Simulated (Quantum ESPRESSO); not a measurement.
# CaS (Oldhamite): deformation potentials from strained cells

Wanted: volume and shear deformation potentials of CaS (Oldhamite), with elastic constants from the same runs.

Calculated with Quantum ESPRESSO 7.5; DFT LDA, scalar-relativistic, plane waves, PseudoDojo norm-conserving pseudopotentials.

The database entry behind the starting cell differs from later determinations by our own check (0.1 to 0.3 % short, probably kX units), so it need not match the best structure at ambient conditions.

## (1) The starting structure

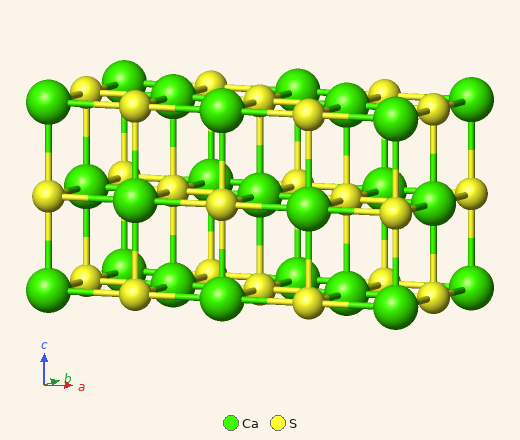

Start, viewed slightly off an axis; calcium green, sulfur yellow. 2×1×1 cells are drawn. This picture shows the conventional cell, with its axes. Some periodic images of atoms are drawn too.

## (2) Ground state

The self-consistent density of the unstrained cell, on which its band runs build.

File scf.in:

```
&CONTROL
  calculation = 'scf'
  prefix      = 'x'
  outdir      = './tmp'
  pseudo_dir  = './pseudo'
  tprnfor     = .true.
  tstress     = .true.
/
&SYSTEM
  ibrav       = 0
  nat         = 2
  ntyp        = 2
  ecutwfc     = 72.0
  occupations = 'fixed'
  nbnd        = 10
/
&ELECTRONS
  conv_thr         = 1.0d-12
  mixing_beta      = 0.7
  electron_maxstep = 100
/
ATOMIC_SPECIES
 Ca     40.0780  Ca.upf
 S      32.0600  S.upf
CELL_PARAMETERS angstrom
     0.000000000    2.843000000    2.843000000
     2.843000000    0.000000000    2.843000000
     2.843000000    2.843000000    0.000000000
ATOMIC_POSITIONS crystal
 Ca     0.000000000   0.000000000   0.000000000
 S      0.500000000   0.500000000   0.500000000
K_POINTS automatic
 8 8 8 0 0 0
```

Command:

```
> OMP_NUM_THREADS=1 mpirun -n 4 pw.x -nk 4 -in scf.in > scf.out
```

Output:

```text
Program PWSCF v.7.5

     This program is part of the open-source Quantum ESPRESSO suite
     for quantum simulation of materials; please cite
         "P. Giannozzi et al., J. Phys.:Condens. Matter 21 395502 (2009);
         "P. Giannozzi et al., J. Phys.:Condens. Matter 29 465901 (2017);
         "P. Giannozzi et al., J. Chem. Phys. 152 154105 (2020);
     in publications or presentations arising from this work. More details at

     Message from routine setup:
[...]
Total force =     0.000000     Total SCF correction =     0.000000

     Computing stress (Cartesian axis) and pressure

          total   stress  (Ry/bohr**3)                   (kbar)     P=      -38.94
  -0.00026473  -0.00000000  -0.00000000          -38.94       -0.00       -0.00
  -0.00000000  -0.00026473  -0.00000000           -0.00      -38.94       -0.00
   0.00000000  -0.00000000  -0.00026473            0.00       -0.00      -38.94

     Writing all to output data dir ./tmp/x.save/ :
     XML data file, charge density, pseudopotentials, collected wavefunctions

   JOB DONE.
[key lines of the parts left out:]
!    total energy              =     -99.79724137 Ry
convergence has been achieved in  12 iterations
```

The job ended after 5.5 s (4 MPI ranks of Intel Xeon 6975P-C (Granite Rapids), shared host; peak memory 0.08 GiB; 21 s of CPU time).

Numbers from this step:

```
free energy                  : -1357.8106 eV
energy per atom              : -678.9053 eV
volume per atom              : 22.98 Å³
pressure                     : -3.894 GPa
gap on the ground-state mesh : 2.142 eV
```

At this level the gap is 2.14 eV on the k-mesh of the self-consistent run, which can miss the band edges.

## (3) Curvature at the band edges

The curvature is taken from levels at small steps around each extremum, in 13 directions and at two step lengths.

File bands.in:

```
&CONTROL
  verbosity = 'high'
  calculation = 'bands'
  prefix      = 'x'
  outdir      = './tmp'
  pseudo_dir  = './pseudo'
/
&SYSTEM
  nbnd = 16
  ibrav       = 0
  nat         = 2
  ntyp        = 2
  ecutwfc     = 72.0
  occupations = 'fixed'
/
&ELECTRONS
  diago_full_acc = .true.
  diago_thr_init = 1.0d-9
  conv_thr         = 1.0d-12
  mixing_beta      = 0.7
  electron_maxstep = 100
/
ATOMIC_SPECIES
 Ca     40.0780  Ca.upf
 S      32.0600  S.upf
CELL_PARAMETERS angstrom
     0.000000000    2.843000000    2.843000000
     2.843000000    0.000000000    2.843000000
     2.843000000    2.843000000    0.000000000
ATOMIC_POSITIONS crystal
 Ca     0.000000000   0.000000000   0.000000000
 S      0.500000000   0.500000000   0.500000000
K_POINTS crystal
 106
   0.000000000 -0.500000000 -0.500000000 1
   0.000000000 -0.481900900 -0.481900900 1
   0.018099100 -0.500000000 -0.481900900 1
   0.018099100 -0.481900900 -0.500000000 1
   0.012797996 -0.487202004 -0.474404007 1
  -0.012797996 -0.487202004 -0.500000000 1
   0.012797996 -0.474404007 -0.487202004 1
  -0.012797996 -0.500000000 -0.487202004 1
      [... 98 more points cut here ...]
```

Command:

```
> OMP_NUM_THREADS=1 mpirun -n 4 pw.x -nk 4 -in bands.in > bands.out
```

Output:

```text
[banner, memory and clock lines left out]
Program PWSCF v.7.5

     Atomic positions and unit cell read from directory:
     ./tmp/x.save/

     Message from routine setup:
     using ibrav=0 with symmetry is DISCOURAGED, use correct ibrav instead

     G-vector sticks info

     bravais-lattice index     =            0
     lattice parameter (alat)  =       7.5979  a.u.
     unit-cell volume          =     310.1396 (a.u.)^3
     number of atoms/cell      =            2
     number of atomic types    =            2
     number of electrons       =        16.00
[...]
k =-0.6815 0.0000-0.0000 (  3242 PWs)   bands (ev):

   -32.9519 -14.3166 -14.2369 -14.2369  -4.8179   3.5292   5.0367   5.0367
[...]
k =-0.7071 0.0256-0.0000 (  3242 PWs)   bands (ev):

[...]
k =-0.7071 0.0000 0.0256 (  3242 PWs)   bands (ev):

[...]
[... levels at further points cut ...]
          k = 0.0111-0.0111-0.0111 (  3158 PWs)   bands (ev):

   -32.9683 -14.1852 -14.1848 -14.1848  -5.4572   5.8459   5.8551   5.8551
     9.7745   9.8273   9.8287   9.8287  10.4701  10.4701  16.5095  18.8767

     XML data file, pseudopotentials, collected wavefunctions
```

It took 12 s on 4 MPI ranks; peak memory 0.09 GiB.

This step gave:

```yaml
gap: 2.142 eV
least_direct_gap_at_the_extrema: 2.966 eV
```

Principal masses from central differences at 0.008 and 0.03 1/Å; none where several bands meet, where no mass tensor could be fitted or where the gap at the point is too small for a parabola; 0.04 and 0.08 1/Å away from Γ, extrapolated to zero step, since the plane-wave count jumps with k. Band extrema:

| band | point | k1 | k2 | k3 | valleys in the zone | degeneracy | E - E_VBM (eV) | direct gap there (eV) | m1 (m_e) | m2 (m_e) | m3 (m_e) | DOS mass of one valley (m_e) | conductivity mass (m_e) | non-parabolicity (1/eV) |
| --- | --- | --- | --- | --- | --- | --- | --- | --- | --- | --- | --- | --- | --- | --- |
| conduction | X | 0 | -0.5 | -0.5 | 3 | 1 | 2.142 | 2.966 | 0.299 | 0.299 | 1.42 | 0.503 | 0.406 | - |
| valence | Γ | 0 | 0 | 0 | 1 | 3 | 0 | 3.903 | - | - | - | - | - | - |

The refined gap is 2.142 eV, within a few meV of the value on the ground-state mesh. The valence top is threefold here, which spin–orbit coupling would split.

## (4) Ground state of the strained cell: uniform, +1 %

Uniform scaling of the cell gives the volume potentials and the stiffness against it.

The cell differs from the one that the last finished run ended in (a 4.021 → 4.061 Å, b 4.021 → 4.061 Å, c 4.021 → 4.061 Å).

scf.in: that of step 2 with these lines changed.

```diff
@@ -17,3 +17,3 @@
 &ELECTRONS
-  conv_thr         = 1.0d-12
+  conv_thr         = 1.0d-10
   mixing_beta      = 0.7
@@ -25,5 +25,5 @@
 CELL_PARAMETERS angstrom
-     0.000000000    2.843000000    2.843000000
-     2.843000000    0.000000000    2.843000000
-     2.843000000    2.843000000    0.000000000
+     0.000000000    2.871430000    2.871430000
+     2.871430000    0.000000000    2.871430000
+     2.871430000    2.871430000    0.000000000
 ATOMIC_POSITIONS crystal
@@ -32,2 +32,2 @@
 K_POINTS automatic
- 8 8 8 0 0 0
+ 6 6 6 0 0 0
```

Command:

```
> OMP_NUM_THREADS=1 mpirun -n 4 pw.x -nk 4 -in scf.in > scf.out
```

Output:

```text
[banner, memory and clock lines left out]
Program PWSCF v.7.5

     Message from routine setup:
     using ibrav=0 with symmetry is DISCOURAGED, use correct ibrav instead

     G-vector sticks info

     bravais-lattice index     =            0
     lattice parameter (alat)  =       7.6738  a.u.
     unit-cell volume          =     319.5371 (a.u.)^3
     number of atoms/cell      =            2
     number of atomic types    =            2
     number of electrons       =        16.00
[...]
atom    2 type  2   force =     0.00000000    0.00000000    0.00000000

     Total force =     0.000000     Total SCF correction =     0.000000

     Computing stress (Cartesian axis) and pressure

          total   stress  (Ry/bohr**3)                   (kbar)     P=      -53.05
  -0.00036061  -0.00000000  -0.00000000          -53.05       -0.00       -0.00
  -0.00000000  -0.00036061  -0.00000000           -0.00      -53.05       -0.00
  -0.00000000  -0.00000000  -0.00036061           -0.00       -0.00      -53.05

     XML data file, charge density, pseudopotentials, collected wavefunctions
[key lines of the parts left out:]
!    total energy              =     -99.79424776 Ry
convergence has been achieved in   9 iterations
```

It took 2.9 s on 4 MPI ranks; peak memory 0.36 GiB.

The run ends at a pressure of -5.30 GPa.

## (5) Strained cell: uniform, +1 %

The levels at the band extrema in this cell.

File bands.in:

```
&CONTROL
  verbosity = 'high'
  calculation = 'bands'
  prefix      = 'x'
  outdir      = './tmp'
  pseudo_dir  = './pseudo'
/
&SYSTEM
  nbnd = 16
  ibrav       = 0
  nat         = 2
  ntyp        = 2
  ecutwfc     = 72.0
  occupations = 'fixed'
/
&ELECTRONS
  diago_full_acc = .true.
  diago_thr_init = 1.0d-9
  conv_thr         = 1.0d-10
  mixing_beta      = 0.7
  electron_maxstep = 100
/
ATOMIC_SPECIES
 Ca     40.0780  Ca.upf
 S      32.0600  S.upf
CELL_PARAMETERS angstrom
     0.000000000    2.871430000    2.871430000
     2.871430000    0.000000000    2.871430000
     2.871430000    2.871430000    0.000000000
ATOMIC_POSITIONS crystal
 Ca     0.000000000   0.000000000   0.000000000
 S      0.500000000   0.500000000   0.500000000
K_POINTS crystal
 4
   0.000000000  0.500000000  0.500000000 1
   0.500000000  0.000000000  0.500000000 1
   0.500000000  0.500000000  0.000000000 1
   0.000000000  0.000000000  0.000000000 1
```

Command:

```
> OMP_NUM_THREADS=1 mpirun -n 4 pw.x -nk 4 -in bands.in > bands.out
```

Output:

```text
[banner, memory and clock lines left out]
Program PWSCF v.7.5

     Atomic positions and unit cell read from directory:
     ./tmp/x.save/

     Message from routine setup:
     using ibrav=0 with symmetry is DISCOURAGED, use correct ibrav instead

     G-vector sticks info

     bravais-lattice index     =            0
     lattice parameter (alat)  =       7.6738  a.u.
     unit-cell volume          =     319.5371 (a.u.)^3
     number of atoms/cell      =            2
     number of atomic types    =            2
     number of electrons       =        16.00
[...]
-33.3635 -14.7060 -14.6359 -14.6359  -5.0600   3.2846   4.7491   4.7491
     7.7598  10.9594  11.1791  12.0500  12.0662  12.0662  15.4914  17.1287

          k = 0.0000 0.7071 0.0000 (  3306 PWs)   bands (ev):

   -33.3635 -14.7060 -14.6359 -14.6359  -5.0600   3.2846   4.7491   4.7491
[...]
k = 0.0000 0.0000 0.7071 (  3306 PWs)   bands (ev):

[...]
k = 0.0000 0.0000 0.0000 (  3287 PWs)   bands (ev):

   -33.3775 -14.5897 -14.5897 -14.5897  -5.6692   5.5523   5.5523   5.5523
     9.2708   9.5210   9.5210   9.5210  10.1333  10.1333  16.1272  18.3784

     XML data file, pseudopotentials, collected wavefunctions
```

The job ended after 1.3 s (4 MPI ranks; peak memory 0.36 GiB).

From the highest filled level of the list; bands 1 to 8 are filled. Levels at the listed points:

```csv
k1,k2,k3,band 6 (eV),band 7 (eV),band 8 (eV),band 9 (eV),band 10 (eV),band 11 (eV)
0,0.5,0.5,-2.268,-0.8033,-0.8033,2.208,5.407,5.627
0.5,0,0.5,-2.268,-0.8033,-0.8033,2.208,5.407,5.627
0.5,0.5,0,-2.268,-0.8033,-0.8033,2.208,5.407,5.627
0,0,0,0,0,0,3.718,3.969,3.969
```

## (6) Ground state of the strained cell: uniform, -1 %

The opposite sign, so that central differences cancel the even orders.

The cell differs from the one that the last finished run ended in (a 4.061 → 3.980 Å, b 4.061 → 3.980 Å, c 4.061 → 3.980 Å).

scf.in: that of step 4 with these lines changed.

```diff
@@ -25,5 +25,5 @@
 CELL_PARAMETERS angstrom
-     0.000000000    2.871430000    2.871430000
-     2.871430000    0.000000000    2.871430000
-     2.871430000    2.871430000    0.000000000
+     0.000000000    2.814570000    2.814570000
+     2.814570000    0.000000000    2.814570000
+     2.814570000    2.814570000    0.000000000
 ATOMIC_POSITIONS crystal
```

Command:

```
> OMP_NUM_THREADS=1 mpirun -n 4 pw.x -nk 4 -in scf.in > scf.out
```

Output:

```text
[banner, memory and clock lines left out]
Program PWSCF v.7.5

     Message from routine setup:
     using ibrav=0 with symmetry is DISCOURAGED, use correct ibrav instead

     G-vector sticks info

     bravais-lattice index     =            0
     lattice parameter (alat)  =       7.5219  a.u.
     unit-cell volume          =     300.9281 (a.u.)^3
     number of atoms/cell      =            2
     number of atomic types    =            2
     number of electrons       =        16.00
[...]
atom    2 type  2   force =     0.00000000    0.00000000   -0.00000000

     Total force =     0.000000     Total SCF correction =     0.000000

     Computing stress (Cartesian axis) and pressure

          total   stress  (Ry/bohr**3)                   (kbar)     P=      -22.45
  -0.00015258   0.00000000   0.00000000          -22.45        0.00        0.00
   0.00000000  -0.00015258   0.00000000            0.00      -22.45        0.00
   0.00000000   0.00000000  -0.00015258            0.00        0.00      -22.45

     XML data file, charge density, pseudopotentials, collected wavefunctions
[key lines of the parts left out:]
!    total energy              =     -99.79912578 Ry
convergence has been achieved in  10 iterations
```

Elapsed: 3 s, on 4 MPI ranks; peak memory 0.36 GiB; 11 s of CPU time.

The run ends at a pressure of -2.25 GPa.

## (7) Strained cell: uniform, -1 %

bands.in: that of step 5 with these lines changed.

```diff
@@ -26,5 +26,5 @@
 CELL_PARAMETERS angstrom
-     0.000000000    2.871430000    2.871430000
-     2.871430000    0.000000000    2.871430000
-     2.871430000    2.871430000    0.000000000
+     0.000000000    2.814570000    2.814570000
+     2.814570000    0.000000000    2.814570000
+     2.814570000    2.814570000    0.000000000
 ATOMIC_POSITIONS crystal
```

Command:

```
> OMP_NUM_THREADS=1 mpirun -n 4 pw.x -nk 4 -in bands.in > bands.out
```

Output:

```text
[banner, memory and clock lines left out]
Program PWSCF v.7.5

     Atomic positions and unit cell read from directory:
     ./tmp/x.save/

     Message from routine setup:
     using ibrav=0 with symmetry is DISCOURAGED, use correct ibrav instead

     G-vector sticks info

     bravais-lattice index     =            0
     lattice parameter (alat)  =       7.5219  a.u.
     unit-cell volume          =     300.9281 (a.u.)^3
     number of atoms/cell      =            2
     number of atomic types    =            2
     number of electrons       =        16.00
[...]
-32.5291 -13.9189 -13.8280 -13.8280  -4.5630   3.7927   5.3371   5.3371
     8.2496  11.7008  12.1130  12.9305  12.9305  12.9774  16.5680  18.2003

          k = 0.0000 0.7071 0.0000 (  3138 PWs)   bands (ev):

   -32.5291 -13.9189 -13.8280 -13.8280  -4.5630   3.7927   5.3371   5.3371
[...]
k = 0.0000 0.0000 0.7071 (  3138 PWs)   bands (ev):

[...]
k = 0.0000 0.0000 0.0000 (  3119 PWs)   bands (ev):

   -32.5484 -13.7688 -13.7688 -13.7688  -5.2381   6.1818   6.1818   6.1818
    10.1365  10.1365  10.1365  10.2765  10.8023  10.8023  16.8925  19.4126

     XML data file, pseudopotentials, collected wavefunctions
```

The job ended after 1.3 s (4 MPI ranks; peak memory 0.36 GiB; 4.5 s of CPU time).

From the highest filled level of the list; bands 1 to 8 are filled. Levels at the listed points:

```csv
k1,k2,k3,band 6 (eV),band 7 (eV),band 8 (eV),band 9 (eV),band 10 (eV),band 11 (eV)
0,0.5,0.5,-2.389,-0.8448,-0.8448,2.068,5.519,5.931
0.5,0,0.5,-2.389,-0.8448,-0.8448,2.068,5.519,5.931
0.5,0.5,0,-2.389,-0.8448,-0.8448,2.068,5.519,5.931
0,0,0,0,0,0,3.955,3.955,3.955
```

## (8) Ground state of the strained cell: along z, +1 %

A stretch along z lowers the symmetry: it can split degenerate edges and shift valleys on the z axis against those on x and y.

The cell differs from the one that the last finished run ended in (a 3.980 → 4.041 Å, b 3.980 → 4.041 Å, c 3.980 → 4.021 Å, γ 60.0 → 59.7°).

scf.in: that of step 6 with these lines changed.

```diff
@@ -25,5 +25,5 @@
 CELL_PARAMETERS angstrom
-     0.000000000    2.814570000    2.814570000
-     2.814570000    0.000000000    2.814570000
-     2.814570000    2.814570000    0.000000000
+     0.000000000    2.843000000    2.871430000
+     2.843000000    0.000000000    2.871430000
+     2.843000000    2.843000000    0.000000000
 ATOMIC_POSITIONS crystal
```

Command:

```
> OMP_NUM_THREADS=1 mpirun -n 4 pw.x -nk 4 -in scf.in > scf.out
```

Output:

```text
[banner, memory and clock lines left out]
Program PWSCF v.7.5

     Message from routine setup:
     using ibrav=0 with symmetry is DISCOURAGED, use correct ibrav instead

     G-vector sticks info

     bravais-lattice index     =            0
     lattice parameter (alat)  =       7.6359  a.u.
     unit-cell volume          =     313.2410 (a.u.)^3
     number of atoms/cell      =            2
     number of atomic types    =            2
     number of electrons       =        16.00
[...]
atom    2 type  2   force =     0.00000000    0.00000000    0.00000000

     Total force =     0.000000     Total SCF correction =     0.000000

     Computing stress (Cartesian axis) and pressure

          total   stress  (Ry/bohr**3)                   (kbar)     P=      -43.67
  -0.00027734  -0.00000000   0.00000000          -40.80       -0.00        0.00
  -0.00000000  -0.00027734   0.00000000           -0.00      -40.80        0.00
   0.00000000   0.00000000  -0.00033596            0.00        0.00      -49.42

     XML data file, charge density, pseudopotentials, collected wavefunctions
[key lines of the parts left out:]
!    total energy              =     -99.79626172 Ry
convergence has been achieved in  10 iterations
```

Run time: 5 s. Hardware: 4 MPI ranks; peak memory 0.36 GiB; 19 s of CPU time.

The run ends at a pressure of -4.37 GPa.

## (9) Strained cell: along z, +1 %

bands.in: that of step 7 with these lines changed.

```diff
@@ -26,5 +26,5 @@
 CELL_PARAMETERS angstrom
-     0.000000000    2.814570000    2.814570000
-     2.814570000    0.000000000    2.814570000
-     2.814570000    2.814570000    0.000000000
+     0.000000000    2.843000000    2.871430000
+     2.843000000    0.000000000    2.871430000
+     2.843000000    2.843000000    0.000000000
 ATOMIC_POSITIONS crystal
```

Command:

```
> OMP_NUM_THREADS=1 mpirun -n 4 pw.x -nk 4 -in bands.in > bands.out
```

Output:

```text
[banner, memory and clock lines left out]
Program PWSCF v.7.5

     Atomic positions and unit cell read from directory:
     ./tmp/x.save/

     Message from routine setup:
     using ibrav=0 with symmetry is DISCOURAGED, use correct ibrav instead

     G-vector sticks info

     bravais-lattice index     =            0
     lattice parameter (alat)  =       7.6359  a.u.
     unit-cell volume          =     313.2410 (a.u.)^3
     number of atoms/cell      =            2
     number of atomic types    =            2
     number of electrons       =        16.00
[...]
-33.0896 -14.4470 -14.3727 -14.3710  -4.8950   3.4598   4.9203   4.9364
     7.9186  11.2046  11.4846  12.3249  12.3583  12.3693  15.8520  17.4578

          k = 0.0000 0.7107 0.0000 (  3258 PWs)   bands (ev):

   -33.0896 -14.4470 -14.3727 -14.3710  -4.8950   3.4598   4.9203   4.9364
[...]
k = 0.0000 0.0000 0.7036 (  3258 PWs)   bands (ev):

[...]
k = 0.0000 0.0000 0.0000 (  3223 PWs)   bands (ev):

   -33.1054 -14.3218 -14.3198 -14.3198  -5.5294   5.7519   5.7587   5.7587
     9.5888   9.6760   9.7466   9.7466  10.3435  10.3702  16.3781  18.6943

     XML data file, pseudopotentials, collected wavefunctions
```

Elapsed: 1.3 s, on 4 MPI ranks; peak memory 0.36 GiB; 4.5 s of CPU time.

From the highest filled level of the list; bands 1 to 8 are filled. Levels at the listed points:

```
 k1   k2   k3  band 6 (eV)  band 7 (eV)  band 8 (eV)  band 9 (eV)  band 10 (eV)  band 11 (eV)
  0  0.5  0.5       -2.299      -0.8384      -0.8223         2.16         5.446         5.726
0.5    0  0.5       -2.299      -0.8384      -0.8223         2.16         5.446         5.726
0.5  0.5    0       -2.333      -0.7972      -0.7972        2.165         5.427         5.738
  0    0    0      -0.0068            0            0         3.83         3.917         3.988
```

(Continued in part 2 of 2.)

[Launcher and loader lines and one remark on files are left out of these logs.]

[Logs are printed without paths, hosts, clocks, repeated set-up lines and the standing remarks that a program may print on its own settings, such as how far it seeks lower states.]

[Hosts, paths, dates, database ids (printed as entryN), source tags and the programs' standing remarks are cut or masked in the printed files.]
